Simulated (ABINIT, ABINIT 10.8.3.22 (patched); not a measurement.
# Ca2Ge (Fm-3m): changed settings of a GW run in ABINIT

A base run on Ca2Ge (Fm-3m), then changed inputs.

Method: LDA and many-body steps on it, plane waves, in ABINIT 10.8.3.22 (patched build).

## 1. The structure

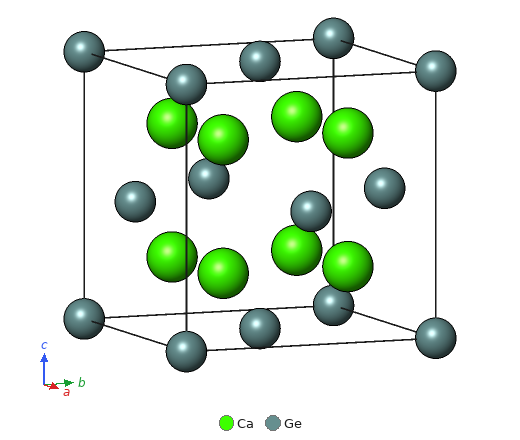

The cell as given, slightly off an axis (calcium green, germanium teal). This picture shows the conventional cell, with its axes. Some periodic images of atoms are drawn too.

The cell and positions are those that the Materials Project relaxed with its own functionals (PBE, PBE+U or r2SCAN), kept fixed.

## 2. Screening, 2×2×2 mesh, 48 bands, screening to 87.1 eV

This step: ABINIT 10.8.3.22 (patched build); RPA screening on LDA, plane waves, norm-conserving pseudopotentials.

The RPA dielectric matrix is built and inverted for each q.

Input file run.abi:

```
acell 3*1.0 Angstrom
rprim 
  -0.000000000000 3.593705330000 3.593705330000
  3.593705330000 -0.000000000000 3.593705330000
  3.593705330000 3.593705330000 -0.000000000000
ntypat 2
znucl 20 32
natom 3
typat 1 1 2
xred 
  0.750000000000 0.750000000000 0.750000000000
  0.250000000000 0.250000000000 0.250000000000
  0.000000000000 0.000000000000 0.000000000000
pp_dirpath "pseudos"
pseudos "Ca.upf, Ge.upf"
ecut 35
ngkpt 2 2 2
nshiftk 1
shiftk 0 0 0
kptopt 1
chksymbreak 0
istwfk *1
occopt 1
irdwfk 1
optdriver 3
nband 48
ecuteps 3.2
inclvkb 2
awtr 1
symchi 1
indata_prefix "in"
outdata_prefix "out"
tmpdata_prefix "tmp"
```

The run is started by

```sh
abinit run.abi > log
```

Output:

```text
.Version 10.8.3.22 of ABINIT. v10.8.2 released Aug 2026.

 Symmetries : space group Fm -3 m (#225); Bravais cF (face-center cubic)
[... echo of the input left out ...]
== DATASET  1 ==================================================================
-   mpi_nproc: 1, omp_nthreads: -1 (-1 if OMP is not activated)

--- !DatasetInfo
iteration_state: {dtset: 1, }
dimensions: {natom: 3, nkpt: 3, mband: 48, nsppol: 1, nspinor: 1, nspden: 1, mpw: 6230, }
cutoff_energies: {ecut:  35.0, pawecutdg:  -1.0, }
electrons: {nelect:   3.40000000E+01, charge:   0.00000000E+00, occopt:   1.00000000E+00, tsmear:   1.00000000E-02, }

 SCREENING: Calculation of the susceptibility and dielectric matrices

 Based on a program developped by R.W. Godby, V. Olevano, G. Onida, and L. Reining.
 Incorporated in ABINIT by V. Olevano, G.-M. Rignanese, and M. Torrent.
.Using double precision arithmetic ; gwpc =  8

[... cell and pseudopotentials left out ...]
--------------------------------------------------------------------------------

 ==== K-mesh for the wavefunctions ====
 Number of points in the irreducible wedge :     3
[... list of points left out ...]
 Together with 48 symmetry operations and time-reversal symmetry
 yields     8 points in the full Brillouin Zone.

 ==== Q-mesh for the screening function ====
 Number of points in the irreducible wedge :     3
[... list of points left out ...]
 Together with 48 symmetry operations and time-reversal symmetry
 yields     8 points in the full Brillouin Zone.

 setmesh: FFT mesh size selected  =    36x   36x   36
          total number of points  =        46656

 vcoul_init : cutoff-mode = AUXILIARY_FUNCTION
 q-points for optical limit:   1
     1)      0.000010    0.000020    0.000030

- screening: taking advantage of time-reversal symmetry
- Maximum band index for partially occupied states nbvw = 17
- Remaining bands to be divided among processors   nbcw = 31
- Number of bands treated by each node ~31

 Number of electrons calculated from density =   34.0000; Expected =   34.0000
 average of density, n =  0.054278
 r_s =    1.6384
 omega_plasma =   22.4734 [eV]

 calculating chi0 at frequencies [eV] :
  1    0.000000E+00    0.000000E+00
  2    0.000000E+00    2.247336E+01

--------------------------------------------------------------------------------
  q-point number  1        q = ( 0.000000, 0.000000, 0.000000) [r.l.u.]
--------------------------------------------------------------------------------
[... chi0 elements left out ...]
 For q-point:  0.000010 0.000020 0.000030
  dielectric constant =  62.9821
  dielectric constant without local fields =  83.7995

  Average fulfillment of the sum rule on Im[epsilon] for q-point    1 :     34.82  [%]
[... wings left out ...]
  q-point number  2        q = ( 0.500000, 0.000000, 0.000000) [r.l.u.]
--------------------------------------------------------------------------------
[... chi0 elements left out ...]
  Average fulfillment of the sum rule on Im[epsilon] for q-point    2 :     43.02  [%]

 [... 1 further q-points ...]
```

Elapsed: 10 s, on 1 MPI rank of Arm Neoverse V1, shared host; peak memory 0.24 GiB.

Numbers from this step:

```
ε∞ with local fields, on this mesh, along the program's q direction : 62.98
the same without local fields                                       : 83.80
plasma frequency                                                    : 22.47 eV
plane waves in the screening matrix                                 : 169
```

Local fields lower ε∞ by 25 %. On a Γ-centred mesh this coarse the value itself is usually too large, while a short band sum pulls it down.

## 3. Base

The self-energy is evaluated for the states that the input lists, and the levels follow from it, in one-shot runs by the linearised quasiparticle equation.

This step: G0W0 on LDA, plane waves, norm-conserving pseudopotentials.

Changes to run.abi since step 2:

```diff
@@ -24,8 +24,17 @@
 irdwfk 1
-optdriver 3
+optdriver 4
 nband 48
+gwcalctyp 0
+ecutsigx 35
+symsigma 1
+nkptgw 2
+kptgw 
+  0.5000000000 0.5000000000 0.0000000000
+  0.0000000000 0.0000000000 0.0000000000
+bdgw 
+  16 19
+  15 20
 ecuteps 3.2
-inclvkb 2
-awtr 1
-symchi 1
+irdscr 1
+ppmodel 1
 indata_prefix "in"
```

The run is started by

```sh
abinit run.abi > log
```

Output:

```text
.Version 10.8.3.22 of ABINIT. v10.8.2 released Aug 2026.

 Symmetries : space group Fm -3 m (#225); Bravais cF (face-center cubic)
[... echo of the input left out ...]
== DATASET  1 ==================================================================
-   mpi_nproc: 1, omp_nthreads: -1 (-1 if OMP is not activated)

--- !DatasetInfo
iteration_state: {dtset: 1, }
dimensions: {natom: 3, nkpt: 3, mband: 48, nsppol: 1, nspinor: 1, nspden: 1, mpw: 6230, }
cutoff_energies: {ecut:  35.0, pawecutdg:  -1.0, }
electrons: {nelect:   3.40000000E+01, charge:   0.00000000E+00, occopt:   1.00000000E+00, tsmear:   1.00000000E-02, }

 SIGMA: Calculation of the GW corrections

 Based on a program developped by R.W. Godby, V. Olevano, G. Onida, and L. Reining.
 Incorporated in ABINIT by V. Olevano, G.-M. Rignanese, and M. Torrent.
.Using double precision arithmetic ; gwpc =  8

[... cell and pseudopotentials left out ...]
--------------------------------------------------------------------------------

 ==== K-mesh for the wavefunctions ====
 Number of points in the irreducible wedge :     3
[... list of points left out ...]
 Together with 48 symmetry operations and time-reversal symmetry
 yields     8 points in the full Brillouin Zone.

 ==== Q-mesh for screening function ====
 Number of points in the irreducible wedge :     3
[... list of points left out ...]
 Together with 48 symmetry operations and time-reversal symmetry
 yields     8 points in the full Brillouin Zone.

 vcoul_init : cutoff-mode = AUXILIARY_FUNCTION
 q-points for optical limit:   1
     1)      0.000010    0.000020    0.000030
 setmesh: FFT mesh size selected  =    54x   54x   54
          total number of points  =       157464

 Number of electrons calculated from density =   34.0000; Expected =   34.0000
 average of density, n =  0.054278
 r_s =    1.6384
 omega_plasma =   22.4734 [eV]

 === KS Band Gaps ===
  >>>> For spin  1
   Minimum direct gap =   0.5482 [eV], located at k-point      :   0.5000  0.5000  0.0000
   Fundamental gap    =   0.5482 [eV], Top of valence bands at :   0.5000  0.5000  0.0000
                                       Bottom of conduction at :   0.5000  0.5000  0.0000
 SIGMA fundamental parameters:
 PLASMON POLE MODEL  1
 number of plane-waves for SigmaX                 6183
 number of plane-waves for SigmaC and W            169
 number of plane-waves for wavefunctions          6183
 number of bands                                    48
 number of independent spin polarizations            1
 number of spinorial components                      1
 number of k-points in IBZ                           3
 number of q-points in IBZ                           3
 number of symmetry operations                      48
 number of k-points in BZ                            8
 number of q-points in BZ                            8
 number of frequencies for dSigma/dE                 9
 frequency step for dSigma/dE [eV]                0.25
 number of omega for Sigma on real axis              0
 max omega for Sigma on real axis  [eV]           0.00
 zcut for avoiding poles [eV]                     0.10

 EPSILON^-1 parameters (SCR file):
 dimension of the eps^-1 matrix on file            169
 dimension of the eps^-1 matrix used               169
 number of plane-waves for wavefunctions          6183
 number of bands                                    48
 number of q-points in IBZ                           3
 number of frequencies                               2
 number of real frequencies                          1
 number of imag frequencies                          1

 matrix elements of self-energy operator (all in [eV])

 Perturbative Calculation

--- !SelfEnergy_ee
iteration_state: {dtset: 1, }
kpoint     : [   0.500,    0.500,    0.000, ]
spin       : 1
KS_gap     :    0.548
QP_gap     :    1.105
Delta_QP_KS:    0.557
data: !SigmaeeData |
     Band     E0 <VxcDFT>   SigX SigC(E0)      Z dSigC/dE  Sig(E)    E-E0       E
       16   3.440 -10.703 -12.366   1.918   0.774  -0.292 -10.505   0.198   3.637
       17   3.440 -10.703 -12.366   1.918   0.774  -0.292 -10.505   0.198   3.637
       18   3.988  -8.170  -3.892  -3.317   0.786  -0.272  -7.415   0.755   4.743
       19   5.084 -10.729  -5.225  -3.724   0.777  -0.287  -9.346   1.383   6.467

--- !SelfEnergy_ee
iteration_state: {dtset: 1, }
kpoint     : [   0.000,    0.000,    0.000, ]
spin       : 1
KS_gap     :    1.561
QP_gap     :    1.837
Delta_QP_KS:    0.275
data: !SigmaeeData |
     Band     E0 <VxcDFT>   SigX SigC(E0)      Z dSigC/dE  Sig(E)    E-E0       E
       15   3.044 -10.949 -11.991   1.655   0.772  -0.296 -10.476   0.473   3.517
       16   3.044 -10.949 -11.991   1.655   0.772  -0.296 -10.476   0.473   3.517
       17   3.044 -10.949 -11.991   1.655   0.772  -0.296 -10.476   0.473   3.517
       18   4.606  -9.138  -4.890  -3.296   0.786  -0.272  -8.390   0.748   5.354
       19   5.251 -11.827  -5.754  -3.907   0.772  -0.295 -10.155   1.672   6.923
       20   5.251 -11.827  -5.754  -3.907   0.772  -0.295 -10.155   1.672   6.923

== END DATASET(S) ==============================================================
================================================================================

 -outvars: echo values of variables after computation  --------
           etotal      0.0000000000E+00
            nband          48
             nkpt           3
          spgroup         225
 [... the other variables as echoed above ...]

 Calculation completed.
```

The job ended after 7.2 s (1 MPI rank; peak memory 0.3 GiB).

This step gave:

| Quantity | Value |
| --- | --- |
| G0W0 gap on the points computed | 1.106 eV |
| starting gap on the mesh | 0.5483 eV |
| k of the valence top | 0.5, 0.5, 0 |
| k of the conduction bottom | 0.5, 0.5, 0 |
| Z at the valence top | 0.774 |
| Z at the conduction bottom | 0.786 |
| least direct G0W0 gap on the computed points | 1.106 eV |

The gap on the mesh goes from 0.55 eV to 1.11 eV, a correction of +0.56 eV.

## 4. Broadening of the poles

Changes to run.abi since step 3:

```diff
@@ -39,2 +39,3 @@
 ppmodel 1
+zcut 0.01 eV
 indata_prefix "in"
```

The run is started by

```sh
abinit run.abi > log
```

Output:

```text
.Version 10.8.3.22 of ABINIT. v10.8.2 released Aug 2026.

 Symmetries : space group Fm -3 m (#225); Bravais cF (face-center cubic)
[... echo of the input left out ...]
== DATASET  1 ==================================================================
-   mpi_nproc: 1, omp_nthreads: -1 (-1 if OMP is not activated)

--- !DatasetInfo
iteration_state: {dtset: 1, }
dimensions: {natom: 3, nkpt: 3, mband: 48, nsppol: 1, nspinor: 1, nspden: 1, mpw: 6230, }
cutoff_energies: {ecut:  35.0, pawecutdg:  -1.0, }
electrons: {nelect:   3.40000000E+01, charge:   0.00000000E+00, occopt:   1.00000000E+00, tsmear:   1.00000000E-02, }

 SIGMA: Calculation of the GW corrections

 Based on a program developped by R.W. Godby, V. Olevano, G. Onida, and L. Reining.
 Incorporated in ABINIT by V. Olevano, G.-M. Rignanese, and M. Torrent.
.Using double precision arithmetic ; gwpc =  8

[... cell and pseudopotentials left out ...]
--------------------------------------------------------------------------------

 ==== K-mesh for the wavefunctions ====
 Number of points in the irreducible wedge :     3
[... list of points left out ...]
 Together with 48 symmetry operations and time-reversal symmetry
 yields     8 points in the full Brillouin Zone.

 ==== Q-mesh for screening function ====
 Number of points in the irreducible wedge :     3
[... list of points left out ...]
 Together with 48 symmetry operations and time-reversal symmetry
 yields     8 points in the full Brillouin Zone.

 vcoul_init : cutoff-mode = AUXILIARY_FUNCTION
 q-points for optical limit:   1
     1)      0.000010    0.000020    0.000030
 setmesh: FFT mesh size selected  =    54x   54x   54
          total number of points  =       157464

 Number of electrons calculated from density =   34.0000; Expected =   34.0000
[...]
number of omega for Sigma on real axis              0
 max omega for Sigma on real axis  [eV]           0.00
 zcut for avoiding poles [eV]                     0.01

 EPSILON^-1 parameters (SCR file):
 dimension of the eps^-1 matrix on file            169
 dimension of the eps^-1 matrix used               169
 number of plane-waves for wavefunctions          6183
 number of bands                                    48
 number of q-points in IBZ                           3
 number of frequencies                               2
 number of real frequencies                          1
 number of imag frequencies                          1

 matrix elements of self-energy operator (all in [eV])

 Perturbative Calculation

--- !SelfEnergy_ee
iteration_state: {dtset: 1, }
kpoint     : [   0.500,    0.500,    0.000, ]
spin       : 1
KS_gap     :    0.548
QP_gap     :    1.105
Delta_QP_KS:    0.557
data: !SigmaeeData |
     Band     E0 <VxcDFT>   SigX SigC(E0)      Z dSigC/dE  Sig(E)    E-E0       E
       16   3.440 -10.703 -12.366   1.918   0.774  -0.292 -10.505   0.198   3.637
       17   3.440 -10.703 -12.366   1.918   0.774  -0.292 -10.505   0.198   3.637
       18   3.988  -8.170  -3.892  -3.317   0.786  -0.272  -7.415   0.755   4.743
[...]
--- !SelfEnergy_ee
iteration_state: {dtset: 1, }
kpoint     : [   0.000,    0.000,    0.000, ]
spin       : 1
KS_gap     :    1.561
QP_gap     :    1.837
Delta_QP_KS:    0.275
data: !SigmaeeData |
     Band     E0 <VxcDFT>   SigX SigC(E0)      Z dSigC/dE  Sig(E)    E-E0       E
[...]
19   5.251 -11.827  -5.754  -3.907   0.772  -0.295 -10.155   1.672   6.923
       20   5.251 -11.827  -5.754  -3.907   0.772  -0.295 -10.155   1.672   6.923

== END DATASET(S) ==============================================================
================================================================================

 -outvars: echo values of variables after computation  --------
           etotal      0.0000000000E+00
            nband          48
             nkpt           3
          spgroup         225
 [... the other variables as echoed above ...]

 Calculation completed.
```

It took 7.2 s on 1 MPI rank; peak memory 0.3 GiB.

Numbers from this step:

```
G0W0 gap on the points computed              : 1.106 eV
starting gap on the mesh                     : 0.5483 eV
k of the valence top                         : 0.5, 0.5, 0
k of the conduction bottom                   : 0.5, 0.5, 0
Z at the valence top                         : 0.774
Z at the conduction bottom                   : 0.786
least direct G0W0 gap on the computed points : 1.106 eV
```

Against G0W0 in ABINIT (2×2×2 mesh, 48 bands, screening to 87.1 eV, Godby-Needs plasmon pole), the gap moves by +0.000 eV.

## 5. Fewer bands in the self-energy

Changes to run.abi since step 4:

```diff
@@ -25,3 +25,3 @@
 optdriver 4
-nband 48
+nband 27
 gwcalctyp 0
@@ -39,3 +39,2 @@
 ppmodel 1
-zcut 0.01 eV
 indata_prefix "in"
```

The run is started by

```sh
abinit run.abi > log
```

Output:

```text
.Version 10.8.3.22 of ABINIT. v10.8.2 released Aug 2026.

 Symmetries : space group Fm -3 m (#225); Bravais cF (face-center cubic)
[... echo of the input left out ...]
== DATASET  1 ==================================================================
-   mpi_nproc: 1, omp_nthreads: -1 (-1 if OMP is not activated)

--- !DatasetInfo
iteration_state: {dtset: 1, }
dimensions: {natom: 3, nkpt: 3, mband: 27, nsppol: 1, nspinor: 1, nspden: 1, mpw: 6230, }
cutoff_energies: {ecut:  35.0, pawecutdg:  -1.0, }
electrons: {nelect:   3.40000000E+01, charge:   0.00000000E+00, occopt:   1.00000000E+00, tsmear:   1.00000000E-02, }

 SIGMA: Calculation of the GW corrections

 Based on a program developped by R.W. Godby, V. Olevano, G. Onida, and L. Reining.
 Incorporated in ABINIT by V. Olevano, G.-M. Rignanese, and M. Torrent.
.Using double precision arithmetic ; gwpc =  8

[... cell and pseudopotentials left out ...]
--------------------------------------------------------------------------------

 ==== K-mesh for the wavefunctions ====
 Number of points in the irreducible wedge :     3
[... list of points left out ...]
 Together with 48 symmetry operations and time-reversal symmetry
 yields     8 points in the full Brillouin Zone.

 ==== Q-mesh for screening function ====
 Number of points in the irreducible wedge :     3
[... list of points left out ...]
 Together with 48 symmetry operations and time-reversal symmetry
 yields     8 points in the full Brillouin Zone.

 vcoul_init : cutoff-mode = AUXILIARY_FUNCTION
 q-points for optical limit:   1
     1)      0.000010    0.000020    0.000030
 setmesh: FFT mesh size selected  =    54x   54x   54
          total number of points  =       157464

 Number of electrons calculated from density =   34.0000; Expected =   34.0000
[...]
number of omega for Sigma on real axis              0
 max omega for Sigma on real axis  [eV]           0.00
 zcut for avoiding poles [eV]                     0.10

 EPSILON^-1 parameters (SCR file):
 dimension of the eps^-1 matrix on file            169
 dimension of the eps^-1 matrix used               169
 number of plane-waves for wavefunctions          6183
 number of bands                                    48
 number of q-points in IBZ                           3
 number of frequencies                               2
 number of real frequencies                          1
 number of imag frequencies                          1

 matrix elements of self-energy operator (all in [eV])

 Perturbative Calculation

--- !SelfEnergy_ee
iteration_state: {dtset: 1, }
kpoint     : [   0.500,    0.500,    0.000, ]
spin       : 1
KS_gap     :    0.548
QP_gap     :    0.928
Delta_QP_KS:    0.380
data: !SigmaeeData |
     Band     E0 <VxcDFT>   SigX SigC(E0)      Z dSigC/dE  Sig(E)    E-E0       E
       16   3.440 -10.703 -12.366   2.961   0.798  -0.254  -9.668   1.035   4.475
       17   3.440 -10.703 -12.366   2.961   0.798  -0.254  -9.668   1.035   4.475
       18   3.988  -8.170  -3.892  -2.523   0.807  -0.239  -6.754   1.416   5.403
[...]
--- !SelfEnergy_ee
iteration_state: {dtset: 1, }
kpoint     : [   0.000,    0.000,    0.000, ]
spin       : 1
KS_gap     :    1.561
QP_gap     :    2.108
Delta_QP_KS:    0.547
data: !SigmaeeData |
     Band     E0 <VxcDFT>   SigX SigC(E0)      Z dSigC/dE  Sig(E)    E-E0       E
[...]
19   5.251 -11.827  -5.754  -3.139   0.791  -0.265  -9.507   2.320   7.572
       20   5.251 -11.827  -5.754  -3.139   0.791  -0.265  -9.507   2.320   7.572

== END DATASET(S) ==============================================================
================================================================================

 -outvars: echo values of variables after computation  --------
           etotal      0.0000000000E+00
            nband          27
             nkpt           3
          spgroup         225
 [... the other variables as echoed above ...]

 Calculation completed.
```

The job ended after 5.9 s (1 MPI rank; peak memory 0.29 GiB).

This step gave:

```
G0W0 gap on the points computed              : 0.9280 eV
starting gap on the mesh                     : 0.5483 eV
k of the valence top                         : 0.5, 0.5, 0
k of the conduction bottom                   : 0.5, 0.5, 0
Z at the valence top                         : 0.798
Z at the conduction bottom                   : 0.807
least direct G0W0 gap on the computed points : 0.9280 eV
```

[end of part 1 of 3]

[Paths, hosts, dates, memory and timing lines, banners, echoed tables and standing remarks are left out of the program output.]

[Logs are printed without paths, hosts, clocks, repeated set-up lines and the standing remarks that a program may print on its own settings, such as how far it seeks lower states.]

[Runs of the session that timed out or met a known fault of the program may be left out.]

[Hosts, paths, dates, database ids (printed as entryN), source tags and the programs' standing remarks are cut or masked in the printed files.]

[G0W0 gaps are taken among the corrected bands and points alone; a level outside them can change the order at an edge.]

[Where the unnamed code stands beside ABINIT at settings called matched, ABINIT's density can come from a denser mesh and the files from another edition; pairs whose starting gaps differed by over 0.03 eV were left out, so agreement reads better than it is.]
